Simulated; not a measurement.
## Moving the knobs of a GW run on LiNbO3 (R3c)

Aim: change settings of a G0W0 run on LiNbO3 (R3c) and see what moves.

Calculated with an electronic-structure code; G0W0 on PBE, plane waves, PAW; PAW set soft_1.

### Step 1. Set-up

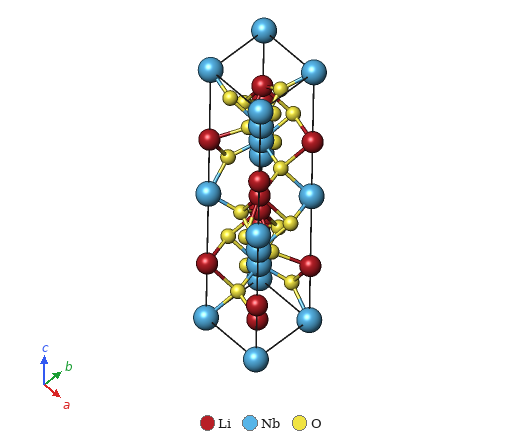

The starting structure, seen slightly off an axis (lithium red, niobium blue, oxygen yellow). This picture shows the conventional cell, with its axes. Bonds to atoms that aren't drawn are left out. Some periodic images of atoms are drawn too.

The cell and positions come from the Crystallography Open Database and are kept as given unless a step says otherwise.

### Step 2. The base run: 4×4×4 mesh, 241 empty bands, screening to 100 eV, PAW set soft_1 files

G0W0 replaces the xc potential by the self-energy, built once from these orbitals. Only a window of levels is corrected, while the sums run over the empty bands that the input names. This step takes PAW set soft_1 files.

input.yaml

```yaml
crystal:
  lattice:
    - [2.5758, 1.4871388234, 4.623]
    - [-2.5758, 1.4871388234, 4.623]
    - [0.0, -2.9742776468, 4.623]
  atoms:
    - { symbol: Li, position: [0.2815, 0.2815, 0.2815] }
    - { symbol: Li, position: [0.7815, 0.7815, 0.7815] }
    - { symbol: Nb, position: [5.5e-05, 5.5e-05, 5.5e-05] }
    - { symbol: Nb, position: [0.500055, 0.500055, 0.500055] }
    - { symbol: O, position: [0.11231, 0.35836, 0.71959] }
    - { symbol: O, position: [0.71959, 0.11231, 0.35836] }
    - { symbol: O, position: [0.35836, 0.71959, 0.11231] }
    - { symbol: O, position: [0.21959, 0.85836, 0.61231] }
    - { symbol: O, position: [0.85836, 0.61231, 0.21959] }
    - { symbol: O, position: [0.61231, 0.21959, 0.85836] }
kpoints:
  mp_grid: { grid: [4, 4, 4] }
hamiltonian:
  xc: pbe
  pseudopotentials: { kind: paw, paw: { folder: soft_1 } }
scf:
  occupations: { method: fixed }
gw:
  n_empty_bands: 241
  ecut_chi: 100
  qp_bands: [v3, c3]
  qp_kpoints: band_edges
  screening: { model: contour_deformation }
```

On the command line:

```bash
dft run input.yaml --threads 3 --pin off --max-ram 92160MiB --backend cuda --events-out ev --progress --plain --runs-dir out --devices 1 --max-vram 13GiB
```

Numbers of over 12 decimals in the logs are rounded to 6 here.

The log of the run:

```text
GPUs: using 1 of 1 available (devices: 1).
Engine: dft, x86_64-unknown-linux-gnu
Pseudopotentials: kind: paw
Pseudopotential: Li, paw, valence charge 3, recommended cutoff 420 eV (normal), soft_1/Li.paw
Pseudopotential: Nb, paw, valence charge 13, recommended cutoff 420 eV (normal), soft_1/Nb.paw
Pseudopotential: O, paw, valence charge 6, recommended cutoff 420 eV (normal), soft_1/O.paw
Functional definition: PBE
  parameter kappa = 0.804
  parameter beta = 0.066725
  exchange = pbe_x(kappa = kappa, mu = beta*pi^2/3)
  correlation = pbe_c(beta = beta)
device memory: the entry about to start is reckoned to put 2.4 GiB on a device that reports 35.6 GiB free (of which the cap on the GPU budget leaves the run 13.0 GiB)
GPU FFT provider: cuFFT
GPU libraries: cuBLAS 13.8.2, cuFFT 12.4.0, cuSOLVER 12.3.4
Crystal: 10 atoms, lattice volume = 106.252 Å³
Basis set: ecut = 420 eV, 2091 PW (Γ)
Bands: 44, of which v1, the nominal top of the filled ones, is band 34 counted from 1 (33 counted from 0)
Symmetry: 6 space group operations
Space group: R3c (ITA 161), of the structure as read, at distance tolerance 4.7e-5 Å
k-points: 13 of 64 (time reversal used)
Non-local potential: Li, projectors of the file, l = 0: 3, l = 1: 2, l = 2: 1
Non-local potential: Nb, projectors of the file, l = 0: 3, l = 1: 2, l = 2: 2, l = 3: 1
Non-local potential: O, projectors of the file, l = 0: 2, l = 1: 2, l = 2: 1
PAW form: soft (Blöchl's): semilocal exchange-correlation on the pseudo side does not see the compensation charge
PAW one-centre angular grid: Li, 110 points (default); XC on 96 Gauss nodes
PAW one-centre angular grid: Nb, 590 points (default); XC on 64 Gauss nodes
PAW one-centre angular grid: O, 110 points (default); XC on 64 Gauss nodes
Initial density: superposition of atomic densities (chi_scale 0.1, normalization cell, long waves kept (reshape's long-wave potential 0.00 eV rms))
Initial wavefunctions: pseudopotential atomic-orbital guess
GPU buffer pool allocated for 64000 grid points (all kernels)
GPU transforms: local potential and band sums: pruned to the plane-wave sphere, on 40×40×40
Functional: x = pbe(κ = 0.804, μ = 0.219515), c = pbe(β = 0.066725)
SCF iter   1: F=—  HF=-12931.266377 eV  |F-HF|=—  |Δ(HF+E_count)|=         —  Δρ=9.52e-2  dr2=9.94e0  ethr=3.10e-3  ⟨swp⟩=4.0  Hψ=2010  notcnv=0  defer=61
preconditioner: auto → Resta (q_TF=auto, 2.533 Å⁻¹)  ε∞=4.9  [insulator: Δε(μ)=4.999 eV  Ē_g=12.681 eV  n_scr=26 (ndim 8)  ℏωp=25.0 eV  f_vac=0.000  ε∞_Penn≈4.9]
SCF iter   2: F=—  HF=-12929.577406 eV  |F-HF|=—  |Δ(HF+E_count)|=    1.69e0  Δρ=4.65e-2  dr2=9.81e-1  ethr=3.10e-3  ⟨swp⟩=2.0  Hψ=1069  notcnv=0  defer=60
[...]
NSCF: frozen V_eff on 1 k-points
SCF converged after 9 iterations
Free energy (F): -12929.529234 eV
Harris-Foulkes:  -12929.529234 eV  (|F-HF|=2.78e-9)
Internal energy: -12929.529234 eV  (E = F + TS)
E sigma→0 (E₀):  -12929.529234 eV
Fermi energy:    7.227932 eV
--- Per-component energies (eV) ---
  E_band       = -524.419154
  E_kinetic    = 1794.698019
  E_local      = -4202.320460  (includes V_loc(G=0)·N_el)
  E_nonlocal   = 453.140253
  E_hartree    = 1466.289269
  E_xc         = -782.158574
  E_vxc        = -976.368759  (∫ρ·V_xc dr)
  E_paw        = -7185.268672  (= ΣΔE_a)
  E_vpaw       = -526.151540  (= ΣTr[D̂ρ^β])
  E_aug_tail   = 0.005261  (compensation charges beyond the density's cutoff)
  E_ewald      = -4473.914330
  E_smearing   = -0.000000  (= −TS)
  E_closure    = -0.000000  (closes the sum)
  Σ components = -12929.529234   (vs F -12929.529234, Δ=0.00e0)
--- Band table (eV; the first three rows and the last of 13) ---
  k-point 0: bands = [... 30 lower, 6.5393, 6.7578, 7.2279, 7.2279, 10.8490, 10.8490, 11.3180, 12.4303, ... 6 higher]
  k-point 1: bands = [... 30 lower, 6.7637, 6.8301, 7.0270, 7.1532, 10.8983, 11.0123, 11.4519, 12.1605, ... 6 higher]
  k-point 2: bands = [... 30 lower, 6.9386, 6.9386, 7.0139, 7.0139, 11.1552, 11.1552, 11.9774, 11.9774, ... 6 higher]
  k-point 12: bands = [... 30 lower, 6.9163, 6.9163, 6.9163, 6.9163, 11.9014, 11.9014, 12.0999, 12.0999, ... 6 higher]
--- G₀W₀: contour deformation, 6 samples at zero and on the imaginary axis and 1 off it, 64 q-points, 241 empty bands' worth ---
  eigenvalues of the whole cell's RPA ε∞ on this k-mesh (on a slab, of 1 + 4πα/V) = 4.9655, 5.1747, 5.1747; static W/v taken at q = 0 is 0.195783
  bands read: the sum over 275 bands ends inside a degenerate multiplet in 3 slots, whose members it reads at an even weight; the widest, k=12: bands 273 to 276 (counted from 1) at 3/4 each
  gw.qp_kpoints: band_edges: 13 of 13 stored k-points solved, in 1 pass; an edge of the gap read off the rows below is read off those points alone
    ik  band        ε_KS         Σx   Σc(E_QP)       V_xc       Z   E_QP_lin       E_QP  E_QP is
     0    32      6.7578   -25.9670     4.9262   -20.5814  0.7352     6.2945     6.2983  root
     0    33      7.2279   -25.7868     4.7317   -20.6816  0.7353     6.8522     6.8545  root
     0    34      7.2279   -25.7868     4.7317   -20.6816  0.7353     6.8522     6.8545  root
     0    35     10.8490   -13.7809    -4.7502   -19.6755  0.7770    12.0113    11.9934  root
     0    36     10.8490   -13.7809    -4.7502   -19.6755  0.7770    12.0113    11.9934  root
     0    37     11.3180   -14.0311    -4.7398   -19.9127  0.7694    12.4798    12.4599  root
     1    32      6.8301   -25.6584     4.7363   -20.5040  0.7344     6.4089     6.4120  root
     1    33      7.0270   -25.4550     4.7426   -20.3005  0.7330     6.6121     6.6151  root
[...]
12    34      6.9163   -25.5578     4.7620   -20.3797  0.7328     6.4971     6.5002  root
    12    35     11.9014   -13.8561    -5.1749   -20.2080  0.7612    13.1031    13.0785  root
    12    36     11.9014   -13.8561    -5.1749   -20.2080  0.7612    13.1031    13.0785  root
    12    37     12.0999   -14.7308    -5.1026   -21.0986  0.7552    13.3956    13.3652  root
```

Elapsed: 22 s, on 1 × NVIDIA H100 80GB HBM3 (shared by 6 runs) with 3 threads of AMD EPYC 7R13 (Zen 3), shared host; peak memory 1.3 GiB; 37 s of CPU time.

In the SCF lines HF is the Harris–Foulkes energy and dr2 the Hartree energy of the density residual, in eV; the loop may stop once dr2 is under the threshold and the program's other checks hold. Hψ counts applications of the Hamiltonian.

This step gave:

- bands summed: 275
- RPA ε∞ on this mesh (eigenvalues): 4.966, 5.175, 5.175
- plane waves in the screening matrix: 247
- q-points in the mesh: 64
- G0W0 gap on the mesh: 5.134 eV
- k of the valence top: 0, 0, 0
- k of the conduction bottom: 0, 0.25, -0.5
- starting gap on the mesh: 3.619 eV
- Z at the valence top: 0.7353
- Z at the conduction bottom: 0.7780
- least direct G0W0 gap on the computed points: 5.139 eV

The gap on the mesh goes from 3.62 eV to 5.13 eV, a correction of +1.51 eV. Between the two edge states, bare exchange in place of the xc potential would open the gap by 11.05 eV, and correlation takes back 9.53 eV.

### Step 3. Variant: potentials

Other atomic data (norm-conserving) test the pseudisation: the cutoff goes from 420 to 1240 eV, with the same valence electrons.

This step: G0W0 on PBE, plane waves, norm-conserving pseudopotentials.

input.yaml: that of step 2 with these lines changed.

```diff
@@ -20,3 +20,3 @@
   xc: pbe
-  pseudopotentials: { kind: paw, paw: { folder: soft_1 } }
+  pseudopotentials: { kind: nc }
 scf:
```

The log of the run:

```text
GPUs: using 1 of 1 available (devices: 1).
[...]
GPU FFT provider: cuFFT
GPU libraries: cuBLAS 13.8.2, cuFFT 12.4.0, cuSOLVER 12.3.4
Crystal: 10 atoms, lattice volume = 106.252 Å³
Basis set: ecut = 1240 eV, 10569 PW (Γ)
Bands: 44, of which v1, the nominal top of the filled ones, is band 34 counted from 1 (33 counted from 0)
[... 1 set-up line as in the run before ...]
[...]
k-points: 13 of 64 (time reversal used)
[...]
GPU buffer pool allocated for 262144 grid points (all kernels)
[...]
SCF iter   1: F=—  HF=-6804.639892 eV  |F-HF|=—  |Δ(HF+E_count)|=         —  Δρ=9.81e-2  dr2=1.02e1  ethr=3.10e-3  ⟨swp⟩=5.1  Hψ=2027  notcnv=0  defer=95
[...]
SCF iter   9: F=-6802.473007 eV  HF=-6802.473007 eV  |F-HF|=8.23e-10  |Δ(HF+E_count)|=   1.30e-7  Δρ=5.03e-6  dr2=1.52e-8  ethr=1.47e-10  ⟨swp⟩=11.9  Hψ=2398  notcnv=0
SCF 1 converged in 9 iterations: F = -6802.473007 eV  dr2 = 1.52e-8
[...]
0    32      6.8053   -25.9802     4.9300   -20.5791  0.7349     6.3301     6.3342  root
     0    33      7.2738   -25.7995     4.7320   -20.6811  0.7351     6.8850     6.8875  root
     0    34      7.2738   -25.7995     4.7320   -20.6811  0.7351     6.8850     6.8875  root
     0    35     10.8921   -13.7711    -4.7593   -19.6644  0.7769    12.0437    12.0261  root
     0    36     10.8921   -13.7711    -4.7593   -19.6644  0.7769    12.0437    12.0261  root
     0    37     11.3608   -14.0247    -4.7487   -19.9052  0.7693    12.5121    12.4925  root
     1    32      6.8769   -25.6709     4.7387   -20.5020  0.7341     6.4434     6.4467  root
     1    33      7.0744   -25.4700     4.7419   -20.3043  0.7328     6.6474     6.6505  root
[...]
12    34      6.9630   -25.5714     4.7618   -20.3814  0.7326     6.5315     6.5348  root
    12    35     11.9468   -13.8521    -5.1830   -20.2022  0.7611    13.1382    13.1139  root
    12    36     11.9468   -13.8521    -5.1830   -20.2022  0.7611    13.1382    13.1139  root
    12    37     12.1453   -14.7279    -5.1109   -21.0932  0.7551    13.4296    13.3997  root
[key lines of the parts left out:]
SCF converged after 9 iterations
Free energy (F): -6802.473007 eV
Fermi energy:    7.273805 eV
```

Elapsed: 50 s, on 1 × NVIDIA H100 80GB HBM3 (shared by 6 runs) with 3 threads; peak memory 2 GiB; 79 s of CPU time.

The G0W0 gap on the mesh is 5.133 eV.

Against the base:

| setting | base | variant |
| --- | --- | --- |
| files | PAW set soft_1 | norm-conserving |

| quantity | variant | base |
| --- | --- | --- |
| starting gap on the mesh | 3.616 | 3.619 |
| G0W0 gap on the mesh | 5.133 | 5.134 |
| least direct G0W0 gap on the computed points | 5.139 | 5.139 |
| Z at the valence top | 0.735 | 0.735 |
| Z at the conduction bottom | 0.778 | 0.778 |

### Step 4. Variant: potentials

This step: G0W0 on PBE, plane waves, PAW.

input.yaml: that of step 3 with these lines changed.

```diff
@@ -20,3 +20,3 @@
   xc: pbe
-  pseudopotentials: { kind: nc }
+  pseudopotentials: { kind: paw, source: dft }
 scf:
```

The log of the run:

```text
GPUs: using 1 of 1 available (devices: 1).
[...]
GPU FFT provider: cuFFT
GPU libraries: cuBLAS 13.8.2, cuFFT 12.4.0, cuSOLVER 12.3.4
Crystal: 10 atoms, lattice volume = 106.252 Å³
Basis set: ecut = 930 eV, 6833 PW (Γ)
Bands: 44, of which v1, the nominal top of the filled ones, is band 34 counted from 1 (33 counted from 0)
[... 1 set-up line as in the run before ...]
[...]
k-points: 13 of 64 (time reversal used)
[...]
GPU buffer pool allocated for 262144 grid points (all kernels)
[...]
SCF iter   1: F=—  HF=-12950.510988 eV  |F-HF|=—  |Δ(HF+E_count)|=         —  Δρ=9.94e-2  dr2=1.03e1  ethr=3.10e-3  ⟨swp⟩=5.0  Hψ=1879  notcnv=0  defer=92
[...]
SCF iter   9: F=-12948.399692 eV  HF=-12948.399692 eV  |F-HF|=4.37e-11  |Δ(HF+E_count)|=   1.67e-7  Δρ=2.51e-6  dr2=7.64e-9  ethr=1.47e-10  ⟨swp⟩=10.8  Hψ=2146  notcnv=0
SCF 1 converged in 9 iterations: F = -12948.399692 eV  dr2 = 7.64e-9
[...]
0    32      6.7717   -25.9634     4.9212   -20.5746  0.7351     6.3002     6.3041  root
     0    33      7.2416   -25.7823     4.7251   -20.6740  0.7352     6.8559     6.8583  root
     0    34      7.2416   -25.7823     4.7251   -20.6740  0.7352     6.8559     6.8583  root
     0    35     10.8592   -13.7701    -4.7600   -19.6625  0.7769    12.0091    11.9915  root
     0    36     10.8592   -13.7701    -4.7600   -19.6625  0.7769    12.0091    11.9915  root
     0    37     11.3286   -14.0204    -4.7495   -19.9005  0.7693    12.4787    12.4591  root
     1    32      6.8436   -25.6546     4.7303   -20.4973  0.7343     6.4134     6.4166  root
     1    33      7.0413   -25.4521     4.7352   -20.2957  0.7329     6.6170     6.6201  root
[...]
12    34      6.9300   -25.5542     4.7555   -20.3732  0.7327     6.5012     6.5044  root
    12    35     11.9135   -13.8441    -5.1846   -20.1941  0.7611    13.1031    13.0789  root
    12    36     11.9135   -13.8441    -5.1846   -20.1941  0.7611    13.1031    13.0789  root
    12    37     12.1129   -14.7191    -5.1132   -21.0853  0.7551    13.3957    13.3659  root
[key lines of the parts left out:]
SCF converged after 9 iterations
Free energy (F): -12948.399692 eV
Fermi energy:    7.241577 eV
```

The job ended after 31 s (1 × NVIDIA H100 80GB HBM3 (shared by 6 runs) with 3 threads; peak memory 1.7 GiB).

The G0W0 gap on the mesh is 5.127 eV.

Against the base:

| setting | base | variant |
| --- | --- | --- |
| files | PAW set soft_1 | hard PAW |

| quantity | variant | base |
| --- | --- | --- |
| starting gap on the mesh | 3.614 | 3.619 |
| G0W0 gap on the mesh | 5.127 | 5.134 |
| least direct G0W0 gap on the computed points | 5.133 | 5.139 |
| Z at the valence top | 0.735 | 0.735 |
| Z at the conduction bottom | 0.778 | 0.778 |

### Step 5. Variant: frequency model

A plasmon pole stands in for the full frequency dependence of the screening; this run shows what that costs in accuracy.

This step: G0W0 on PBE, plane waves, PAW; PAW set soft_1.

input.yaml: that of step 4 with these lines changed.

```diff
@@ -20,3 +20,3 @@
   xc: pbe
-  pseudopotentials: { kind: paw, source: dft }
+  pseudopotentials: { kind: paw, paw: { folder: soft_1 } }
 scf:
@@ -28,2 +28,2 @@
   qp_kpoints: band_edges
-  screening: { model: contour_deformation }
+  screening: { model: godby_needs }
```

The log of the run:

```text
GPUs: using 1 of 1 available (devices: 1).
[...]
GPU FFT provider: cuFFT
GPU libraries: cuBLAS 13.8.2, cuFFT 12.4.0, cuSOLVER 12.3.4
Crystal: 10 atoms, lattice volume = 106.252 Å³
Basis set: ecut = 420 eV, 2091 PW (Γ)
Bands: 44, of which v1, the nominal top of the filled ones, is band 34 counted from 1 (33 counted from 0)
[... 1 set-up line as in the run before ...]
[...]
k-points: 13 of 64 (time reversal used)
[...]
GPU buffer pool allocated for 64000 grid points (all kernels)
[...]
SCF iter   1: F=—  HF=-12931.266377 eV  |F-HF|=—  |Δ(HF+E_count)|=         —  Δρ=9.52e-2  dr2=9.94e0  ethr=3.10e-3  ⟨swp⟩=4.0  Hψ=2010  notcnv=0  defer=61
[...]
SCF iter   9: F=-12929.529234 eV  HF=-12929.529234 eV  |F-HF|=2.78e-9  |Δ(HF+E_count)|=   1.64e-7  Δρ=1.91e-6  dr2=4.01e-9  ethr=1.47e-10  ⟨swp⟩=9.2  Hψ=1875  notcnv=0
SCF 1 converged in 9 iterations: F = -12929.529234 eV  dr2 = 4.01e-9
[...]
0    32      6.7578   -25.9670     4.9441   -20.5814  0.7774     6.3150     6.3162  root
     0    33      7.2279   -25.7868     4.7693   -20.6816  0.7756     6.8914     6.8921  root
     0    34      7.2279   -25.7868     4.7693   -20.6816  0.7756     6.8914     6.8921  root
     0    35     10.8490   -13.7809    -4.6776   -19.6755  0.8101    12.0729    12.0660  root
     0    36     10.8490   -13.7809    -4.6776   -19.6755  0.8101    12.0729    12.0660  root
     0    37     11.3180   -14.0311    -4.6457   -19.9127  0.8065    12.5611    12.5540  root
     1    32      6.8301   -25.6584     4.7544   -20.5040  0.7772     6.4291     6.4301  root
     1    33      7.0270   -25.4550     4.7672   -20.3005  0.7755     6.6387     6.6397  root
[...]
12    34      6.9163   -25.5578     4.7835   -20.3797  0.7758     6.5207     6.5217  root
    12    35     11.9014   -13.8561    -5.0542   -20.2080  0.8041    13.2075    13.1991  root
    12    36     11.9014   -13.8561    -5.0542   -20.2080  0.8041    13.2075    13.1991  root
    12    37     12.0999   -14.7308    -4.9549   -21.0986  0.7996    13.5232    13.5128  root
[key lines of the parts left out:]
SCF converged after 9 iterations
Free energy (F): -12929.529234 eV
Fermi energy:    7.227932 eV
```

It took 31 s on 1 × NVIDIA H100 80GB HBM3 (shared by 6 runs) with 3 threads; peak memory 1.8 GiB; 64 s of CPU time.

The G0W0 gap on the mesh is 5.164 eV.

Against the base:

| setting | base | variant |
| --- | --- | --- |
| frequency model | contour deformation | plasmon pole |

| quantity | variant | base |
| --- | --- | --- |
| starting gap on the mesh | 3.619 | 3.619 |
| G0W0 gap on the mesh | 5.164 | 5.134 |
| least direct G0W0 gap on the computed points | 5.174 | 5.139 |
| Z at the valence top | 0.776 | 0.735 |
| Z at the conduction bottom | 0.811 | 0.778 |

### Step 6. Outcome

| Property | Result |
| --- | --- |
| base | 5.13 eV, 22 s |
| potentials | 5.13 eV, 50 s |
| potentials | 5.13 eV, 31 s |
| frequency model | 5.16 eV, 31 s |

In words: Potentials: the gap moves by −0.001 eV and the time by a factor of 2.2 (the plane-wave cutoff goes from 420 to 1240 eV). Potentials: the gap moves by −0.01 eV (the plane-wave cutoff goes from 420 to 930 eV). Frequency model: the gap moves by +0.03 eV. All runs here use a coarse mesh and modest cutoffs; they test settings and are not final values. The many-body steps are scalar-relativistic: spin-orbit coupling is not in them.

[Paths, hosts, dates, memory and timing lines, banners, echoed tables and standing remarks are left out of the program output.]

[Logs are printed without paths, hosts, clocks, repeated set-up lines and the standing remarks that a program may print on its own settings, such as how far it seeks lower states.]

[Runs of the session that timed out or met a known fault of the program may be left out.]

[Cells called generated may have been cut or substituted from an entry of the Crystallography Open Database or the Materials Project.]

[Hosts, paths, dates, database ids (printed as entryN), source tags and the programs' standing remarks are cut or masked in the printed files.]
